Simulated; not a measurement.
## Geometry relaxation, with input and output: Ta6O (part 1 of 2)

The run: geometry relaxation of Ta6O (slab, 7 atoms in the cell). Method and program: DFT PBE, scalar-relativistic, plane waves, PAW, PAW set soft_1, no spin polarisation.

The structure derives from an entry of the Crystallography Open Database. The input holds or restrains some coordinates. Forces given for the steps count only the free coordinates. Figures and captions count atoms from 1; the log counts them from 0 in places.

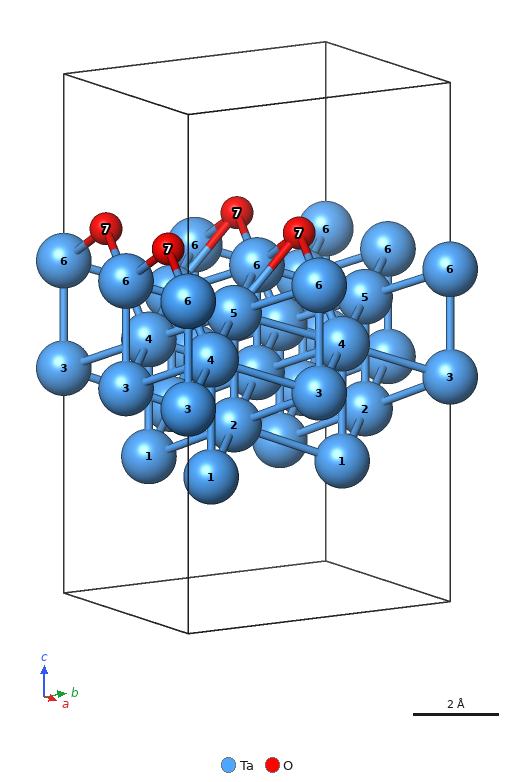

The starting structure (ball-and-stick view of the 2 × 2 repeat of the cell, with the vacuum cut short, seen slightly off an axis; atoms are numbered from 1 in the order of the input). An atom can appear more than once, as a periodic image.

## Input
```yaml
crystal:
  lattice:
    - [4.6937283341, 0.0, 0.0]
    - [-2.346864167, 4.0648879758, 0.0]
    - [0.0, 0.0, 19.9881921123]
  atoms:
    - { symbol: Ta, position: [0.6666666667, 0.3333333333, 0.2001181486] }
    - { symbol: Ta, position: [0.3333333333, 0.6666666667, 0.2480516124] }
    - { symbol: Ta, position: [0.0, 0.0, 0.2959850763] }
    - { symbol: Ta, position: [0.6666666667, 0.3333333333, 0.3401842451] }
    - { symbol: Ta, position: [0.3333333333, 0.6666666667, 0.3819724402] }
    - { symbol: Ta, position: [0.0, 0.0, 0.4246603227] }
    - { symbol: O, position: [0.4444444444, 0.1111111111, 0.4716880876] }
basis:
  ecutwfc: 420
kpoints:
  mp_grid: { grid: [6, 6, 1] }
hamiltonian:
  xc: pbe
  pseudopotentials: { kind: paw, paw: { folder: soft_1 } }
scf:
  occupations: { method: gaussian, width: 0.1 }
output:
  forces: true
  eigenvalues: true
  write_density: true
  write_potential: true
  elf: true
  volumetric_format: npy
relax:
  adjacent_minimum: "off"
  f_tol: 0.025
  max_steps: 16
  constraints: [{ sites: [0, 1, 2, 3, 4, 5] }, { sites: [6], fix: xy }]
efield:
  axis: 3
  dipole_correction: true
  ramp_width: 0.04
```

Run as:
```bash
dft run input.yaml --threads 1 --pin off --max-ram 3072MiB --backend cpu --events-out ev --progress --plain --runs-dir out
```

## The program's output
```
Engine: dft, aarch64-unknown-linux-gnu
Pseudopotentials: kind: paw
Pseudopotential: Ta, paw, valence charge 13, recommended cutoff 420 eV (normal), [file]
Pseudopotential: O, paw, valence charge 6, recommended cutoff 420 eV (normal), [file]
Functional definition: PBE
  parameter kappa = 0.804
  parameter beta = 0.06672455060314922
  exchange = pbe_x(kappa = kappa, mu = beta*pi^2/3)
  correlation = pbe_c(beta = beta)
Crystal: 7 atoms, lattice volume = 381.364 Å³
Basis set: ecut = 420 eV, 7417 PW (Γ), exchange–correlation on 64×64×270 points (8 copies of the dense FFT grid, shifted against one another)
Bands: 51, of which v1, the nominal top of the filled ones, is band 42 counted from 1 (41 counted from 0)
Symmetry: 1 space group operations
Space group: P1 (ITA 1), of the structure as read, at distance tolerance 7.3e-5 Å
k-points: 20 of 36 (time reversal used)
Non-local potential: Ta, projectors of the file, l = 0: 3, l = 1: 2, l = 2: 2, l = 3: 1
Non-local potential: O, projectors of the file, l = 0: 2, l = 1: 2, l = 2: 1
PAW form: soft (Blöchl's): semilocal exchange-correlation on the pseudo side does not see the compensation charge
PAW one-centre angular grid: Ta, 590 points (default); XC on 64 Gauss nodes
PAW one-centre angular grid: O, 110 points (default); XC on 64 Gauss nodes
Initial density: superposition of atomic densities (neutral atoms: chi_scale 0, normalization atom)
Initial wavefunctions: pseudopotential atomic-orbital guess
Functional: x = pbe(κ = 0.804, μ = 0.2195149727645171), c = pbe(β = 0.06672455060314922)
SCF iter   1: F=—  HF=-60167.051168 eV  |F-HF|=—  |Δ(HF+E_count)|=         —  Δρ=5.37e-2  dr2=5.23e1  ethr=3.10e-3  p=0.000 e·Å  D=1.48e-6 V/Å  ΔV_dip=-0.00 eV  dr2_dipole=6.18e0  V_vac-E_F(+/−)=7.09/7.09 eV  ⟨swp⟩=9.6  Hψ=5125  notcnv=0
efield: sawtooth ramp at fractional position 0.8159 (placed from the atoms, in the widest stretch of the axis that holds none; the zero of the levels goes with the place), width 0.0400; the density the first Hamiltonian is built on has a dipole p = 0.000 e·Å; the dipole correction subtracts the counter field D = 1.48e-6 V/Å, which shifts the + side's vacuum level by -0.00 eV against the − side's; the planar-averaged density in the ramp window peaks in size at 2.0e-6 e/Å³
preconditioner: auto → LDOS  [metal: Δε(μ)=0.019 eV  Ē_g=4.571 eV  σ=0.100 eV  W_gap=0.11  n_scr=66 (ndim 8)  ℏωp=11.1 eV  f_vac=0.576  D(μ)=7.94/eV (n_scr^D=54)  β→1.0]
SCF iter   2: F=—  HF=-60163.858275 eV  |F-HF|=—  |Δ(HF+E_count)|=    3.19e0  Δρ=5.06e-2  dr2=4.68e1  ethr=3.10e-3  p=-0.276 e·Å  D=-1.31e-1 V/Å  ΔV_dip=2.61 eV  dr2_dipole=6.94e0  V_vac-E_F(+/−)=4.13/1.51 eV  ⟨swp⟩=7.0  Hψ=2968  notcnv=0  defer=40
SCF iter   3: F=—  HF=-60160.677779 eV  |F-HF|=—  |Δ(HF+E_count)|=    3.18e0  Δρ=1.02e-2  dr2=2.02e0  ethr=3.10e-3  p=-0.094 e·Å  D=-4.46e-2 V/Å  ΔV_dip=0.89 eV  dr2_dipole=2.39e-1  V_vac-E_F(+/−)=5.41/4.52 eV  ⟨swp⟩=4.8  Hψ=2411  notcnv=0  defer=52
SCF iter   4: F=—  HF=-60160.480593 eV  |F-HF|=—  |Δ(HF+E_count)|=   1.97e-1  Δρ=3.80e-3  dr2=1.17e-1  ethr=2.40e-3  p=-0.171 e·Å  D=-8.13e-2 V/Å  ΔV_dip=1.63 eV  dr2_dipole=5.19e-4  V_vac-E_F(+/−)=5.25/3.63 eV  ⟨swp⟩=3.5  Hψ=1405  notcnv=0  defer=54
SCF iter   5: F=—  HF=-60160.465846 eV  |F-HF|=—  |Δ(HF+E_count)|=   1.47e-2  Δρ=1.34e-3  dr2=2.13e-2  ethr=1.39e-4  p=-0.176 e·Å  D=-8.37e-2 V/Å  ΔV_dip=1.67 eV  dr2_dipole=5.47e-3  V_vac-E_F(+/−)=5.05/3.38 eV  ⟨swp⟩=4.2  Hψ=2374  notcnv=0  defer=42
SCF iter   6: F=—  HF=-60160.466461 eV  |F-HF|=—  |Δ(HF+E_count)|=   6.15e-4  Δρ=4.56e-4  dr2=1.50e-3  ethr=2.53e-5  p=-0.175 e·Å  D=-8.28e-2 V/Å  ΔV_dip=1.66 eV  dr2_dipole=2.97e-4  V_vac-E_F(+/−)=5.05/3.39 eV  ⟨swp⟩=2.4  Hψ=1368  notcnv=0  defer=42
SCF iter   7: F=—  HF=-60160.466942 eV  |F-HF|=—  |Δ(HF+E_count)|=   4.81e-4  Δρ=1.42e-4  dr2=1.37e-4  ethr=1.78e-6  p=-0.174 e·Å  D=-8.26e-2 V/Å  ΔV_dip=1.65 eV  dr2_dipole=1.24e-6  V_vac-E_F(+/−)=5.05/3.40 eV  ⟨swp⟩=2.0  Hψ=1339  notcnv=0  defer=42
SCF iter   8: F=—  HF=-60160.466991 eV  |F-HF|=—  |Δ(HF+E_count)|=   4.89e-5  Δρ=6.69e-5  dr2=3.90e-5  ethr=1.63e-7  p=-0.174 e·Å  D=-8.24e-2 V/Å  ΔV_dip=1.65 eV  dr2_dipole=2.07e-7  V_vac-E_F(+/−)=5.04/3.40 eV  ⟨swp⟩=2.1  Hψ=1351  notcnv=0  defer=42
SCF iter   9: F=-60160.466996 eV  HF=-60160.466998 eV  |F-HF|=2.31e-6  |Δ(HF+E_count)|=   7.17e-6  Δρ=2.29e-5  dr2=4.97e-6  ethr=1.86e-8  p=-0.173 e·Å  D=-8.23e-2 V/Å  ΔV_dip=1.64 eV  dr2_dipole=4.87e-7  V_vac-E_F(+/−)=5.04/3.40 eV  ⟨swp⟩=31.3  Hψ=11995  notcnv=0
SCF 1 converged in 9 iterations: F = -60160.466996 eV  dr2 = 4.97e-6
  Residual-converged pass: ⟨swp⟩=1.2  Hψ=1107  notcnv=0  max |occ|·‖R‖ = 7.0e-9 eV (tolerance 1.0e-8 eV)  dr2=4.97e-6  dr2_onsite=3.73e-8  max |Δocc| = 1.4e-10
  greatest PAW one-centre occupation: 0.999 electrons in one spin orbital (limit 2), on the Ta atom at site 2 (counted from 0), in its partial waves of l = 0
relax step   1: F+E_penalty+E_count = -60160.46699602 eV  Δ(F+E_penalty+E_count) = +0.000e0 eV  max|allowed force component| = 2.933e0 eV/Å  Δτ_max = 0.0000 Å  (9 SCF iters, dr2 threshold 1.56e-5 eV, accepted)
Initial density: handed on by an earlier stage of this run
Initial wavefunctions: those handed on with the density
iter 1 solved again at ethr=2.71e-4 eV; its pass at ethr=3.10e-3 eV (dr2=2.28e-1 eV) is discarded
SCF iter   1: F=—  HF=-60161.002896 eV  |F-HF|=—  |Δ(HF+E_count)|=         —  Δρ=6.43e-3  dr2=2.04e-1  ethr=2.71e-4  p=-0.173 e·Å  D=-8.23e-2 V/Å  ΔV_dip=1.64 eV  dr2_dipole=6.22e-2  V_vac-E_F(+/−)=5.02/3.38 eV  ⟨swp⟩=2.1  Hψ=3339  notcnv=0  defer=45
efield: sawtooth ramp at fractional position 0.8159 (handed on by an earlier solve), width 0.0400; the density the first Hamiltonian is built on has a dipole p = -0.173 e·Å; the dipole correction subtracts the counter field D = -8.23e-2 V/Å, which shifts the + side's vacuum level by +1.64 eV against the − side's; the planar-averaged density in the ramp window peaks in size at 3.0e-6 e/Å³
preconditioner: auto → LDOS  [metal: Δε(μ)=0.053 eV  Ē_g=3.835 eV  σ=0.100 eV  W_gap=0.29  n_scr=66 (ndim 8)  ℏωp=11.1 eV  f_vac=0.593  D(μ)=7.94/eV (n_scr^D=54)  β→1.0]
SCF iter   2: F=—  HF=-60160.967218 eV  |F-HF|=—  |Δ(HF+E_count)|=   3.57e-2  Δρ=3.14e-3  dr2=5.62e-2  ethr=2.42e-4  p=-0.095 e·Å  D=-4.52e-2 V/Å  ΔV_dip=0.90 eV  dr2_dipole=1.03e-2  V_vac-E_F(+/−)=4.32/3.41 eV  ⟨swp⟩=2.9  Hψ=1698  notcnv=0  defer=45
SCF iter   3: F=—  HF=-60160.958938 eV  |F-HF|=—  |Δ(HF+E_count)|=   8.28e-3  Δρ=5.96e-4  dr2=3.06e-3  ethr=6.69e-5  p=-0.116 e·Å  D=-5.49e-2 V/Å  ΔV_dip=1.10 eV  dr2_dipole=5.45e-4  V_vac-E_F(+/−)=4.50/3.40 eV  ⟨swp⟩=2.1  Hψ=1468  notcnv=0  defer=47
SCF iter   4: F=—  HF=-60160.958536 eV  |F-HF|=—  |Δ(HF+E_count)|=   4.01e-4  Δρ=1.52e-4  dr2=2.04e-4  ethr=3.64e-6  p=-0.112 e·Å  D=-5.33e-2 V/Å  ΔV_dip=1.07 eV  dr2_dipole=6.63e-6  V_vac-E_F(+/−)=4.47/3.40 eV  ⟨swp⟩=2.9  Hψ=1830  notcnv=0  defer=47
SCF iter   5: F=-60160.958527 eV  HF=-60160.958527 eV  |F-HF|=2.26e-7  |Δ(HF+E_count)|=   9.31e-6  Δρ=4.66e-5  dr2=1.20e-5  ethr=1.19e-7  p=-0.112 e·Å  D=-5.31e-2 V/Å  ΔV_dip=1.06 eV  dr2_dipole=3.95e-7  V_vac-E_F(+/−)=4.46/3.40 eV  ⟨swp⟩=26.8  Hψ=11495  notcnv=0
SCF 2 converged in 5 iterations: F = -60160.958527 eV  dr2 = 1.20e-5
relax step   2: F+E_penalty+E_count = -60160.95852731 eV  Δ(F+E_penalty+E_count) = -4.915e-1 eV  max|allowed force component| = 2.079e0 eV/Å  Δτ_max = 0.1950 Å  (5 SCF iters, dr2 threshold 1.00e-4 eV, accepted)
SCF iter   1: F=—  HF=-60161.310920 eV  |F-HF|=—  |Δ(HF+E_count)|=         —  Δρ=6.23e-3  dr2=2.21e-1  ethr=2.33e-3  p=-0.112 e·Å  D=-5.31e-2 V/Å  ΔV_dip=1.06 eV  dr2_dipole=6.79e-2  V_vac-E_F(+/−)=4.45/3.39 eV  ⟨swp⟩=3.9  Hψ=2061  notcnv=0  defer=49
efield: sawtooth ramp at fractional position 0.8159 (handed on by an earlier solve), width 0.0400; the density the first Hamiltonian is built on has a dipole p = -0.112 e·Å; the dipole correction subtracts the counter field D = -5.31e-2 V/Å, which shifts the + side's vacuum level by +1.06 eV against the − side's; the planar-averaged density in the ramp window peaks in size at 2.9e-6 e/Å³
preconditioner: auto → LDOS  [metal: Δε(μ)=0.045 eV  Ē_g=3.955 eV  σ=0.100 eV  W_gap=0.24  n_scr=66 (ndim 8)  ℏωp=11.1 eV  f_vac=0.596  D(μ)=7.75/eV (n_scr^D=54)  β→1.0]
SCF iter   2: F=—  HF=-60161.273748 eV  |F-HF|=—  |Δ(HF+E_count)|=   3.72e-2  Δρ=3.14e-3  dr2=8.56e-2  ethr=2.64e-4  p=-0.049 e·Å  D=-2.33e-2 V/Å  ΔV_dip=0.46 eV  dr2_dipole=2.40e-2  V_vac-E_F(+/−)=3.89/3.43 eV  ⟨swp⟩=3.0  Hψ=1924  notcnv=0  defer=50
SCF iter   3: F=—  HF=-60161.264573 eV  |F-HF|=—  |Δ(HF+E_count)|=   9.17e-3  Δρ=6.50e-4  dr2=2.68e-3  ethr=1.02e-4  p=-0.068 e·Å  D=-3.20e-2 V/Å  ΔV_dip=0.64 eV  dr2_dipole=1.65e-4  V_vac-E_F(+/−)=4.06/3.42 eV  ⟨swp⟩=2.1  Hψ=1455  notcnv=0  defer=50
SCF iter   4: F=—  HF=-60161.264187 eV  |F-HF|=—  |Δ(HF+E_count)|=   3.87e-4  Δρ=2.14e-4  dr2=6.00e-4  ethr=3.20e-6  p=-0.064 e·Å  D=-3.03e-2 V/Å  ΔV_dip=0.61 eV  dr2_dipole=9.32e-5  V_vac-E_F(+/−)=4.02/3.41 eV  ⟨swp⟩=3.0  Hψ=1961  notcnv=0  defer=50
SCF iter   5: F=-60161.264089 eV  HF=-60161.264163 eV  |F-HF|=7.33e-5  |Δ(HF+E_count)|=   2.42e-5  Δρ=9.83e-5  dr2=8.09e-5  ethr=1.19e-7  p=-0.064 e·Å  D=-3.02e-2 V/Å  ΔV_dip=0.60 eV  dr2_dipole=1.43e-5  V_vac-E_F(+/−)=4.02/3.41 eV  ⟨swp⟩=27.8  Hψ=11597  notcnv=0
SCF 3 converged in 5 iterations: F = -60161.264089 eV  dr2 = 8.09e-5
relax step   3: F+E_penalty+E_count = -60161.26408926 eV  Δ(F+E_penalty+E_count) = -3.056e-1 eV  max|allowed force component| = 1.084e0 eV/Å  Δτ_max = 0.1914 Å  (5 SCF iters, dr2 threshold 1.00e-4 eV, accepted)
SCF iter   1: F=—  HF=-60161.410411 eV  |F-HF|=—  |Δ(HF+E_count)|=         —  Δρ=6.35e-3  dr2=2.04e-1  ethr=2.53e-3  p=-0.064 e·Å  D=-3.02e-2 V/Å  ΔV_dip=0.60 eV  dr2_dipole=4.99e-2  V_vac-E_F(+/−)=4.00/3.40 eV  ⟨swp⟩=3.9  Hψ=2069  notcnv=0  defer=48
efield: sawtooth ramp at fractional position 0.8159 (handed on by an earlier solve), width 0.0400; the density the first Hamiltonian is built on has a dipole p = -0.064 e·Å; the dipole correction subtracts the counter field D = -3.02e-2 V/Å, which shifts the + side's vacuum level by +0.60 eV against the − side's; the planar-averaged density in the ramp window peaks in size at 2.7e-6 e/Å³
preconditioner: auto → LDOS  [metal: Δε(μ)=0.049 eV  Ē_g=4.059 eV  σ=0.100 eV  W_gap=0.27  n_scr=66 (ndim 8)  ℏωp=11.1 eV  f_vac=0.598  D(μ)=7.81/eV (n_scr^D=54)  β→1.0]
SCF iter   2: F=—  HF=-60161.373271 eV  |F-HF|=—  |Δ(HF+E_count)|=   3.71e-2  Δρ=3.30e-3  dr2=9.16e-2  ethr=2.43e-4  p=-0.020 e·Å  D=-9.44e-3 V/Å  ΔV_dip=0.19 eV  dr2_dipole=2.60e-2  V_vac-E_F(+/−)=3.63/3.44 eV  ⟨swp⟩=3.0  Hψ=1838  notcnv=0  defer=48
SCF iter   3: F=—  HF=-60161.363598 eV  |F-HF|=—  |Δ(HF+E_count)|=   9.67e-3  Δρ=6.18e-4  dr2=2.38e-3  ethr=1.09e-4  p=-0.034 e·Å  D=-1.63e-2 V/Å  ΔV_dip=0.33 eV  dr2_dipole=3.01e-5  V_vac-E_F(+/−)=3.75/3.43 eV  ⟨swp⟩=2.0  Hψ=1465  notcnv=0  defer=48
SCF iter   4: F=—  HF=-60161.363361 eV  |F-HF|=—  |Δ(HF+E_count)|=   2.37e-4  Δρ=2.48e-4  dr2=8.90e-4  ethr=2.84e-6  p=-0.032 e·Å  D=-1.50e-2 V/Å  ΔV_dip=0.30 eV  dr2_dipole=1.84e-4  V_vac-E_F(+/−)=3.73/3.43 eV  ⟨swp⟩=3.0  Hψ=2006  notcnv=0  defer=48
SCF iter   5: F=—  HF=-60161.363318 eV  |F-HF|=—  |Δ(HF+E_count)|=   4.31e-5  Δρ=1.51e-4  dr2=2.23e-4  ethr=1.06e-6  p=-0.032 e·Å  D=-1.50e-2 V/Å  ΔV_dip=0.30 eV  dr2_dipole=4.40e-5  V_vac-E_F(+/−)=3.73/3.43 eV  ⟨swp⟩=1.2  Hψ=1014  notcnv=0  defer=48
SCF iter   6: F=-60161.363301 eV  HF=-60161.363310 eV  |F-HF|=8.67e-6  |Δ(HF+E_count)|=   8.07e-6  Δρ=3.91e-5  dr2=1.03e-5  ethr=1.19e-7  p=-0.032 e·Å  D=-1.52e-2 V/Å  ΔV_dip=0.30 eV  dr2_dipole=2.19e-6  V_vac-E_F(+/−)=3.73/3.43 eV  ⟨swp⟩=28.0  Hψ=11433  notcnv=0
SCF 4 converged in 6 iterations: F = -60161.363301 eV  dr2 = 1.03e-5
relax step   4: F+E_penalty+E_count = -60161.36330125 eV  Δ(F+E_penalty+E_count) = -9.921e-2 eV  max|allowed force component| = 7.444e-2 eV/Å  Δτ_max = 0.1874 Å  (6 SCF iters, dr2 threshold 1.00e-4 eV, accepted)
SCF iter   1: F=—  HF=-60161.363597 eV  |F-HF|=—  |Δ(HF+E_count)|=         —  Δρ=3.79e-4  dr2=6.72e-4  ethr=7.56e-6  p=-0.032 e·Å  D=-1.52e-2 V/Å  ΔV_dip=0.30 eV  dr2_dipole=1.37e-4  V_vac-E_F(+/−)=3.73/3.43 eV  ⟨swp⟩=2.0  Hψ=1717  notcnv=0  defer=5
efield: sawtooth ramp at fractional position 0.8159 (handed on by an earlier solve), width 0.0400; the density the first Hamiltonian is built on has a dipole p = -0.032 e·Å; the dipole correction subtracts the counter field D = -1.52e-2 V/Å, which shifts the + side's vacuum level by +0.30 eV against the − side's; the planar-averaged density in the ramp window peaks in size at 2.6e-6 e/Å³
preconditioner: auto → LDOS  [metal: Δε(μ)=0.045 eV  Ē_g=4.037 eV  σ=0.100 eV  W_gap=0.25  n_scr=66 (ndim 8)  ℏωp=11.1 eV  f_vac=0.597  D(μ)=7.66/eV (n_scr^D=54)  β→1.0]
SCF iter   2: F=—  HF=-60161.363463 eV  |F-HF|=—  |Δ(HF+E_count)|=   1.34e-4  Δρ=2.22e-4  dr2=2.76e-4  ethr=8.00e-7  p=-0.034 e·Å  D=-1.62e-2 V/Å  ΔV_dip=0.32 eV  dr2_dipole=4.67e-5  V_vac-E_F(+/−)=3.75/3.43 eV  ⟨swp⟩=3.0  Hψ=1593  notcnv=0  defer=5
SCF iter   3: F=—  HF=-60161.363421 eV  |F-HF|=—  |Δ(HF+E_count)|=   4.17e-5  Δρ=3.33e-5  dr2=8.42e-6  ethr=3.28e-7  p=-0.033 e·Å  D=-1.58e-2 V/Å  ΔV_dip=0.32 eV  dr2_dipole=1.28e-6  V_vac-E_F(+/−)=3.74/3.43 eV  ⟨swp⟩=2.0  Hψ=1336  notcnv=0  defer=5
SCF iter   4: F=—  HF=-60161.363688 eV  |F-HF|=—  |Δ(HF+E_count)|=   2.67e-4  Δρ=1.00e-5  dr2=1.01e-6  ethr=1.00e-8  p=-0.033 e·Å  D=-1.59e-2 V/Å  ΔV_dip=0.32 eV  dr2_dipole=9.35e-8  V_vac-E_F(+/−)=3.74/3.43 eV  ⟨swp⟩=3.0  Hψ=2030  notcnv=0  defer=5
SCF iter   5: F=—  HF=-60161.363688 eV  |F-HF|=—  |Δ(HF+E_count)|=   1.02e-7  Δρ=4.24e-6  dr2=1.58e-7  ethr=1.20e-9  p=-0.033 e·Å  D=-1.59e-2 V/Å  ΔV_dip=0.32 eV  dr2_dipole=1.32e-8  V_vac-E_F(+/−)=3.74/3.43 eV  ⟨swp⟩=2.3  Hψ=1367  notcnv=0  defer=5
SCF iter   6: F=-60161.363688 eV  HF=-60161.363688 eV  |F-HF|=8.95e-10  |Δ(HF+E_count)|=   4.18e-8  Δρ=1.04e-6  dr2=9.03e-9  ethr=1.19e-10  p=-0.033 e·Å  D=-1.59e-2 V/Å  ΔV_dip=0.32 eV  dr2_dipole=1.62e-9  V_vac-E_F(+/−)=3.74/3.43 eV  ⟨swp⟩=19.8  Hψ=8547  notcnv=0
SCF 5 converged in 6 iterations: F = -60161.363688 eV  dr2 = 9.03e-9
relax step   5: F+E_penalty+E_count = -60161.36368783 eV  Δ(F+E_penalty+E_count) = -3.866e-4 eV  max|allowed force component| = 1.554e-4 eV/Å  Δτ_max = 0.0104 Å  (6 SCF iters, accepted)
```

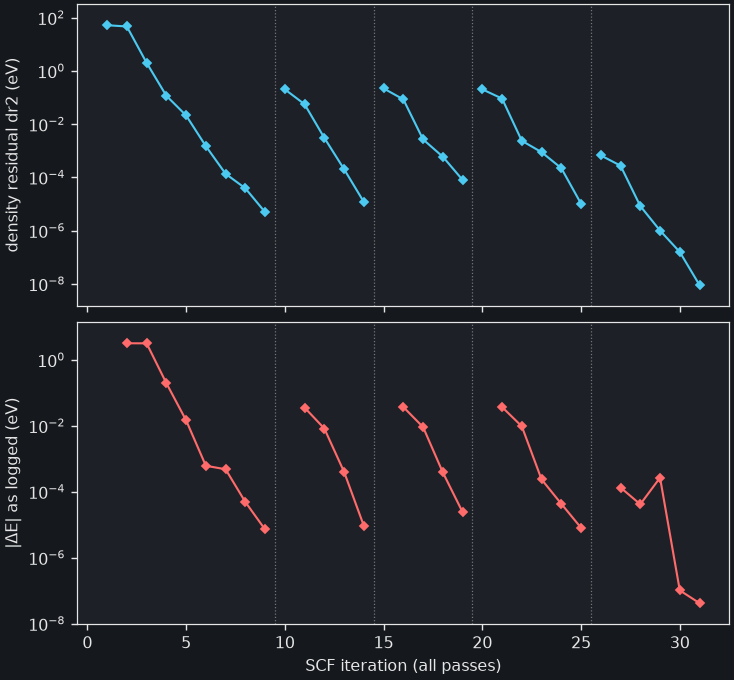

Convergence of the self-consistent field: density residual dr2 and size of the energy change against the SCF iteration. The dotted lines part the SCF passes of the relaxation: geometry steps, rejected trials and re-solves on a re-selected basis. The 5 passes take 5 to 9 iterations each, 31 in all.

The PBE relaxation behind this (7 atoms in its input) took 3.4 min of wall time on one thread of Arm Neoverse V2, with a peak memory of 0.67 GiB. The host was shared, and the program was a development build.
